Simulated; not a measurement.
# Preparing Sr2MgMoO6 (I4/m) as a host crystal, part 4 of 4

Aim: the runs on the perfect crystal Sr2MgMoO6 (I4/m) that a defect calculation needs first.

Plane-wave PAW DFT, LDA; relaxation of the host's cell and atoms; PAW set soft_1 (the session's first sound run).

So far. Step 3 (Dielectric tensors of the host): The principal values of the electronic dielectric tensor are 4.87, 4.87 and 4.93. The principal values of the static dielectric tensor are 19.23, 22.91 and 22.91.

## 7. Defect free supercell relaxed from displaced atoms

This step: plane-wave PAW DFT, LDA; relaxation of the defect-free supercell from random displacements, a test of the host's stability; PAW set soft_1.

pristine.rattled/input.yaml reads:

```yaml
crystal:
  lattice:
    - [5.4676597866, 5.4676597866, 0.0]
    - [-5.4676597866, 5.4676597866, 0.0]
    - [0.0, 0.0, 7.8700511741]
  atoms:
    - { symbol: Sr, position: [0.25, 0.25, 0.25] }
    - { symbol: Sr, position: [0.25, 0.75, 0.75] }
    - { symbol: Sr, position: [0.75, 0.25, 0.75] }
    - { symbol: Sr, position: [0.75, 0.75, 0.25] }
    - { symbol: Sr, position: [0.25, 0.25, 0.75] }
    - { symbol: Sr, position: [0.25, 0.75, 0.25] }
    - { symbol: Sr, position: [0.75, 0.25, 0.25] }
    - { symbol: Sr, position: [0.75, 0.75, 0.75] }
    - { symbol: Mg, position: [0.0, 0.0, 0.5] }
    - { symbol: Mg, position: [0.0, 0.5, 0.0] }
    - { symbol: Mg, position: [0.5, 0.0, 0.0] }
    - { symbol: Mg, position: [0.5, 0.5, 0.5] }
    - { symbol: Mo, position: [0.0, 0.0, 0.0] }
    - { symbol: Mo, position: [0.0, 0.5, 0.5] }
    - { symbol: Mo, position: [0.5, 0.0, 0.5] }
    - { symbol: Mo, position: [0.5, 0.5, 0.0] }
    - { symbol: O, position: [0.0, 0.0, 0.757886136] }
    - { symbol: O, position: [0.0, 0.5, 0.257886136] }
    - { symbol: O, position: [0.5, 0.0, 0.257886136] }
    - { symbol: O, position: [0.5, 0.5, 0.757886136] }
    - { symbol: O, position: [0.0, 0.0, 0.242113864] }
    - { symbol: O, position: [0.0, 0.5, 0.742113864] }
    - { symbol: O, position: [0.5, 0.0, 0.742113864] }
    - { symbol: O, position: [0.5, 0.5, 0.242113864] }
    - { symbol: O, position: [0.2581829296, 0.0419948362, 0.5] }
    - { symbol: O, position: [0.2581829296, 0.5419948362, 0.0] }
    - { symbol: O, position: [0.7581829296, 0.0419948362, 0.0] }
    - { symbol: O, position: [0.7581829296, 0.5419948362, 0.5] }
    - { symbol: O, position: [0.2418170704, 0.4580051638, 0.5] }
    - { symbol: O, position: [0.2418170704, 0.9580051638, 0.0] }
    - { symbol: O, position: [0.7418170704, 0.4580051638, 0.0] }
    - { symbol: O, position: [0.7418170704, 0.9580051638, 0.5] }
    - { symbol: O, position: [0.4580051638, 0.2581829296, 0.0] }
    - { symbol: O, position: [0.4580051638, 0.7581829296, 0.5] }
    - { symbol: O, position: [0.9580051638, 0.2581829296, 0.5] }
    - { symbol: O, position: [0.9580051638, 0.7581829296, 0.0] }
    - { symbol: O, position: [0.0419948362, 0.2418170704, 0.0] }
    - { symbol: O, position: [0.0419948362, 0.7418170704, 0.5] }
    - { symbol: O, position: [0.5419948362, 0.2418170704, 0.5] }
    - { symbol: O, position: [0.5419948362, 0.7418170704, 0.0] }
basis:
  ecutwfc: 420
  xc_grid: 2
hamiltonian:
  xc: lda
  pseudopotentials: { kind: paw, paw: { folder: soft_1 }, xc_functional: pbe }
kpoints:
  mp_grid: { grid: [1, 1, 1] }
scf:
  occupations: { method: fermi_dirac, width: 0.01 }
  max_iter: 80
output:
  forces: true
relax:
  f_tol: 0.01
  max_steps: 120
  random_displacement: { amplitude: 0.08, seed: 3034 }
checkpoint:
  write: "../pristine.rattled.run"
  compress: false
  write_wavefunctions: false
  write_every: 100000
```

Run with:

```
$ dft run input.yaml --threads 4 --pin off --max-ram 15073MiB --backend cpu --events-out ev --progress --plain --runs-dir out
```

Numbers of over 12 decimals in the logs are rounded to 6 here.

What it wrote:

```text
[...]
Crystal: 40 atoms, lattice volume = 470.555 Å³
Basis set: ecut = 420 eV, 9167 PW (Γ), exchange–correlation on 108×108×108 points (8 copies of the dense FFT grid, shifted against one another)
Bands: 200, of which v1, the nominal top of the filled ones, is band 160 counted from 1 (159 counted from 0)
Symmetry: 1 space group operations
k-points: 1
[...]
SCF iter   1: F=—  HF=-67936.682665 eV  |F-HF|=—  |Δ(HF+E_count)|=         —  Δρ=1.04e-1  dr2=1.08e2  ethr=3.10e-3  ⟨swp⟩=8.0  Hψ=1069  notcnv=0  defer=24
[...]
SCF iter   9: F=-67907.272520 eV  HF=-67907.272520 eV  |F-HF|=1.11e-7  |Δ(HF+E_count)|=   9.33e-7  Δρ=4.57e-6  dr2=1.33e-7  ethr=7.81e-10  ⟨swp⟩=4.0  Hψ=663  notcnv=0
SCF 1 converged in 9 iterations: F = -67907.272520 eV  dr2 = 1.33e-7
[...]
relax step   1: F+E_penalty+E_count = -67907.27251971 eV  Δ(F+E_penalty+E_count) = +0.000e0 eV  max|allowed force component| = 2.897e0 eV/Å  Δτ_max = 0.0000 Å  (9 SCF iters, dr2 threshold 2.50e-6 eV, accepted)
[...]
relax step   2: F+E_penalty+E_count = -67908.05677870 eV  Δ(F+E_penalty+E_count) = -7.843e-1 eV  max|allowed force component| = 1.525e0 eV/Å  Δτ_max = 0.1950 Å  (6 SCF iters, dr2 threshold 1.00e-4 eV, accepted)
relax step   3: F+E_penalty+E_count = -67908.73876138 eV  Δ(F+E_penalty+E_count) = -6.820e-1 eV  max|allowed force component| = 5.163e-2 eV/Å  Δτ_max = 0.1346 Å  (6 SCF iters, dr2 threshold 1.00e-4 eV, accepted)
relax step   4: F+E_penalty+E_count = -67908.73876493 eV  Δ(F+E_penalty+E_count) = -3.548e-6 eV  max|allowed force component| = 5.180e-2 eV/Å  Δτ_max = 0.0000 Å  (6 SCF iters, accepted)
relax step   5: F+E_penalty+E_count = -67908.74088438 eV  Δ(F+E_penalty+E_count) = -2.119e-3 eV  max|allowed force component| = 7.326e-3 eV/Å  Δτ_max = 0.0101 Å  (6 SCF iters, dr2 threshold 1.68e-7 eV, accepted)
[...]
SCF iter   6: F=-67908.740884 eV  HF=-67908.740884 eV  |F-HF|=0.00e0  |Δ(HF+E_count)|=  1.46e-11  Δρ=5.99e-9  dr2=1.51e-13  ethr=1.00e-12  ⟨swp⟩=1.0  Hψ=370  notcnv=0
SCF 6 converged in 6 iterations: F = -67908.740884 eV  dr2 = 1.51e-13
relax step   6: F+E_penalty+E_count = -67908.74088440 eV  Δ(F+E_penalty+E_count) = -2.203e-8 eV  max|allowed force component| = 7.314e-3 eV/Å  Δτ_max = 0.0000 Å  (6 SCF iters, accepted)
SCF converged after 6 iterations
Free energy (F): -67908.740884 eV
[...]
Internal energy: -67908.740884 eV  (E = F + TS)
E sigma→0 (E₀):  -67908.740884 eV
Fermi energy:    10.520305 eV
[...]
--- Forces (eV/Å), atoms counted from 1 ---
  atom   1  Sr    -0.00014621     0.00054943     0.00077838
  atom   2  Sr    -0.00069188    -0.00165223     0.00007635
  atom   3  Sr    -0.00026236     0.00045510    -0.00081836
  atom   4  Sr     0.00150453    -0.00002609    -0.00094159
  atom   5  Sr    -0.00020474     0.00120792     0.00047970
  atom   6  Sr     0.00043602    -0.00026800     0.00018166
  atom   7  Sr    -0.00275220    -0.00115810     0.00007594
  atom   8  Sr     0.00232573     0.00137388    -0.00164232
  atom   9  Mg     0.00181248    -0.00049048     0.00046782
  atom  10  Mg    -0.00054673     0.00127020    -0.00040815
  atom  11  Mg    -0.00191867    -0.00011643    -0.00040389
  atom  12  Mg    -0.00060089    -0.00109383     0.00005493
  atom  13  Mo    -0.00127573     0.00014860    -0.00053155
  atom  14  Mo    -0.00122736     0.00016573     0.00137536
  atom  15  Mo    -0.00177500     0.00125378     0.00083076
  atom  16  Mo    -0.00028693    -0.00071075    -0.00066070
  atom  17  O     -0.00116236     0.00180744    -0.00329713
  atom  18  O      0.00246103    -0.00106836    -0.00447496
  atom  19  O      0.00138253     0.00041242    -0.00474246
  atom  20  O     -0.00178954    -0.00008460    -0.00326953
  atom  21  O     -0.00125950     0.00209215     0.00413608
  atom  22  O      0.00054165     0.00018634     0.00308663
  atom  23  O     -0.00034152    -0.00119410     0.00408028
  atom  24  O      0.00032187     0.00046345     0.00383672
  atom  25  O     -0.00564788    -0.00186082     0.00059951
  atom  26  O     -0.00213499    -0.00133674     0.00058057
  atom  27  O     -0.00248181    -0.00098320     0.00038716
  atom  28  O     -0.00426362     0.00018837    -0.00139873
  atom  29  O      0.00569163     0.00170996    -0.00073037
  atom  30  O      0.00434010     0.00052327    -0.00006722
  atom  31  O      0.00311726     0.00067125     0.00080825
  atom  32  O      0.00490282     0.00076820     0.00022787
  atom  33  O      0.00179606    -0.00622718     0.00061370
  atom  34  O      0.00038853    -0.00731376    -0.00011086
  atom  35  O      0.00071597    -0.00648818     0.00025587
  atom  36  O      0.00176640    -0.00444315    -0.00037554
  atom  37  O     -0.00010660     0.00479382     0.00058030
  atom  38  O     -0.00289154     0.00635807    -0.00027531
  atom  39  O      0.00021066     0.00644035    -0.00094167
  atom  40  O      0.00005285     0.00367646     0.00157655
  max |Σ_I F_I| component: 1.94e-7 eV/Å
--- Relaxed structure (6 steps of the walk, 6 accepted, 0 SCFs on fresh bases) ---
  F+E_penalty+E_count = -67908.74088440 eV   max|allowed force component| = 7.314e-3 eV/Å
  atoms:
    - { symbol: Sr, position: [0.251089, 0.250622, 0.248252] }
    - { symbol: Sr, position: [0.251182, 0.750722, 0.748882] }
    - { symbol: Sr, position: [0.751219, 0.250604, 0.749688] }
    - { symbol: Sr, position: [0.751023, 0.750540, 0.250362] }
    - { symbol: Sr, position: [0.250353, 0.251248, 0.748231] }
    - { symbol: Sr, position: [0.250411, 0.751378, 0.248894] }
    - { symbol: Sr, position: [0.750639, 0.251185, 0.249687] }
    - { symbol: Sr, position: [0.750296, 0.751219, 0.750333] }
    - { symbol: Mg, position: [0.000782, 0.000918, 0.499281] }
    - { symbol: Mg, position: [0.000755, 0.500945, -0.000698] }
    - { symbol: Mg, position: [0.500792, 0.000968, -0.000717] }
    - { symbol: Mg, position: [0.500800, 0.500917, 0.499289] }
    - { symbol: Mo, position: [0.000728, 0.000871, -0.000727] }
    - { symbol: Mo, position: [0.000817, 0.500978, 0.499313] }
    - { symbol: Mo, position: [0.500825, 0.000975, 0.499266] }
    - { symbol: Mo, position: [0.500737, 0.500920, -0.000706] }
    - { symbol: O, position: [7.563346191545817e-5, 0.000366, 0.757300] }
    - { symbol: O, position: [-0.001793, 0.500721, 0.257336] }
    - { symbol: O, position: [0.500336, 0.004680, 0.257301] }
    - { symbol: O, position: [0.498573, 0.504692, 0.757323] }
    - { symbol: O, position: [0.001422, 0.001239, 0.241262] }
    - { symbol: O, position: [0.003250, 0.501271, 0.741283] }
    - { symbol: O, position: [0.501195, -0.002679, 0.741243] }
    - { symbol: O, position: [0.502969, 0.497132, 0.241246] }
    - { symbol: O, position: [0.259832, 0.048031, 0.499832] }
    - { symbol: O, position: [0.259762, 0.548218, 0.001552] }
    - { symbol: O, position: [0.759769, 0.048283, -0.000337] }
    - { symbol: O, position: [0.759830, 0.548080, 0.501456] }
    - { symbol: O, position: [0.241767, 0.453696, 0.497199] }
    - { symbol: O, position: [0.241713, 0.953793, -0.001126] }
    - { symbol: O, position: [0.741706, 0.453819, -0.002971] }
    - { symbol: O, position: [0.741790, 0.953769, 0.498688] }
    - { symbol: O, position: [0.453475, 0.260027, -0.003977] }
    - { symbol: O, position: [0.453792, 0.759974, 0.495963] }
    - { symbol: O, position: [0.953725, 0.259948, 0.499897] }
    - { symbol: O, position: [0.953405, 0.759982, -0.000147] }
    - { symbol: O, position: [0.047883, 0.241906, -0.001238] }
    - { symbol: O, position: [0.048093, 0.741876, 0.498700] }
    - { symbol: O, position: [0.547966, 0.241896, 0.502588] }
    - { symbol: O, position: [0.547882, 0.741938, 0.002478] }
```

Wall time 9.7 s (4 threads of Arm Neoverse V2, shared host); peak memory 0.59 GiB; 34 s of CPU time.

Step by step:

| step | energy less that of the first step (eV) | largest force component (eV/Å) |
| --- | --- | --- |
| 1 | 0.0000 | 2.8966 |
| 2 | -0.7843 | 1.5247 |
| 3 | -1.4662 | 0.0516 |
| 4 | -1.4662 | 0.0518 |
| 5 | -1.4684 | 0.0073 |
| 6 | -1.4684 | 0.0073 |

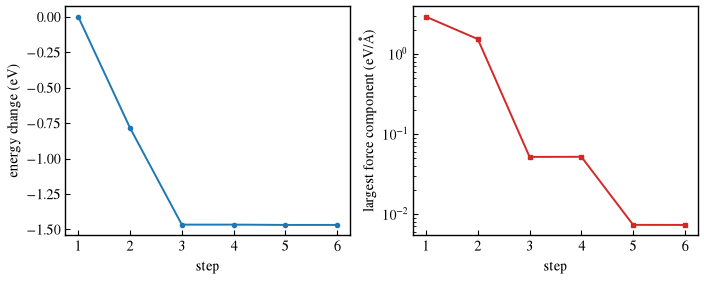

Energy and largest force along the relaxation.

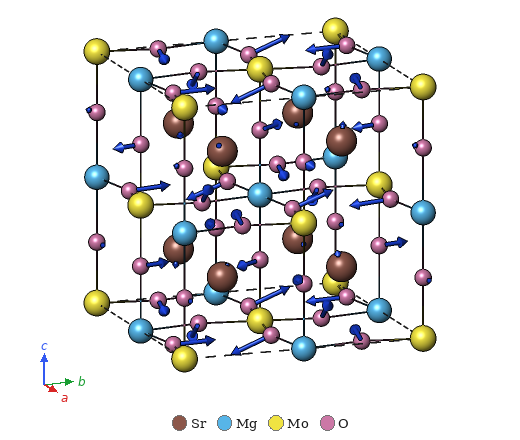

Displacements in the relaxation from the typed sites, exaggerated, the mean shift taken out; the longest in the cell stands for 0.05 Å. Some periodic images of atoms are drawn too.

The atoms that moved most (Å, from the sites as typed, ahead of the random displacement, the mean shift of all atoms taken out):

| atom | dx | dy | dz | length |
| --- | --- | --- | --- | --- |
| O33 | -0.034 | -0.024 | -0.026 | 0.049 |
| O39 | 0.033 | 0.024 | 0.026 | 0.048 |
| O40 | 0.032 | 0.023 | 0.025 | 0.047 |
| O34 | -0.032 | -0.023 | -0.026 | 0.047 |
| O26 | -0.024 | 0.033 | 0.018 | 0.045 |
| O29 | 0.024 | -0.033 | -0.016 | 0.044 |
| O31 | 0.023 | -0.033 | -0.018 | 0.044 |
| O28 | -0.023 | 0.033 | 0.017 | 0.044 |

The relaxed structure:

```xyz
40
Lattice="5.4677 5.4677 0.0000 -5.4677 5.4677 0.0000 0.0000 0.0000 7.8701" Properties=species:S:1:pos:R:3 pbc="T T T"
Sr    0.0026    2.7432    1.9538
Sr   -2.7313    5.4781    5.8937
Sr    2.7372    5.4776    5.9001
Sr    0.0026    8.2100    1.9704
Sr   -0.0049    2.7426    5.8886
Sr   -2.7391    5.4774    1.9588
Sr    2.7308    5.4776    1.9650
Sr   -0.0050    8.2098    5.9052
Mg   -0.0007    0.0093    3.9294
Mg   -2.7349    2.7431   -0.0055
Mg    2.7329    2.7435   -0.0056
Mg   -0.0006    5.4771    3.9294
Mo   -0.0008    0.0087   -0.0057
Mo   -2.7347    2.7436    3.9296
Mo    2.7330    2.7437    3.9293
Mo   -0.0010    5.4767   -0.0056
O    -0.0016    0.0024    5.9600
O    -2.7476    2.7280    2.0253
O     2.7101    2.7613    2.0250
O    -0.0335    5.4855    5.9602
O     0.0010    0.0145    1.8987
O    -2.7230    2.7586    5.8339
O     2.7550    2.7257    5.8336
O     0.0319    5.4682    1.8986
O     1.1581    1.6833    3.9337
O    -1.5772    4.4178    0.0122
O     3.8902    4.4182   -0.0026
O     1.1578    7.1512    3.9465
O    -1.1588    3.8026    3.9130
O    -3.8934    6.5366   -0.0089
O     1.5741    6.5367   -0.0234
O    -1.1590    9.2707    3.9247
O     1.0577    3.9012   -0.0313
O    -1.6741    6.6365    3.9033
O     3.7933    6.6359    3.9342
O     1.0576    9.3682   -0.0012
O    -1.0609    1.5845   -0.0097
O    -3.7934    4.3193    3.9248
O     1.6735    4.3187    3.9554
O    -1.0610    7.0523    0.0195
```

The relaxation ends 37 meV an atom lower than the displaced start, with a largest force component of 0.0073 eV/Å.

## 8. Results

```
primitive cell vectors, lengths                                      : 5.517, 5.517, 5.517 Å
electronic dielectric constant                                       : principal values (4.87, 4.87, 4.93)
static dielectric constant                                           : principal values (19.23, 22.91, 22.91)
gap on the k-mesh of the response run (PBEsol)                       : 2.34 eV
supercell relaxed in its symmetry less the displaced and relaxed one : 0.000 eV
energy an atom at the zone centre alone less that on the dense mesh  : 0.034 eV
```

In words: Step 6: First to last step the energy falls by 0.041 eV; the largest move, 0.042 Å, is that of O32 and 15 other atoms alike. Step 7: The energy fell by 1.468 eV from the randomly displaced start; against the sites as typed, O33 ends farthest off, by 0.05 Å, once the mean shift is taken out. The displaced cell ends within 0.01 eV of the symmetric one relaxed in its symmetry, so no lower structure shows in this supercell. The k-mesh can miss the band edges, so this gap is an upper bound at this level. All at zero temperature.

[Logs are printed without paths, hosts, clocks, repeated set-up lines and the standing remarks that a program may print on its own settings, such as how far it seeks lower states.]

[Hosts, paths, dates, database ids (printed as entryN), source tags and the programs' standing remarks are cut or masked in the printed files.]

[Runs of the host that timed out are not shown.]

[For some hosts the program warned that the k-mesh of the response run may be too coarse for force constants and the static dielectric constant; such warnings are not always shown.]
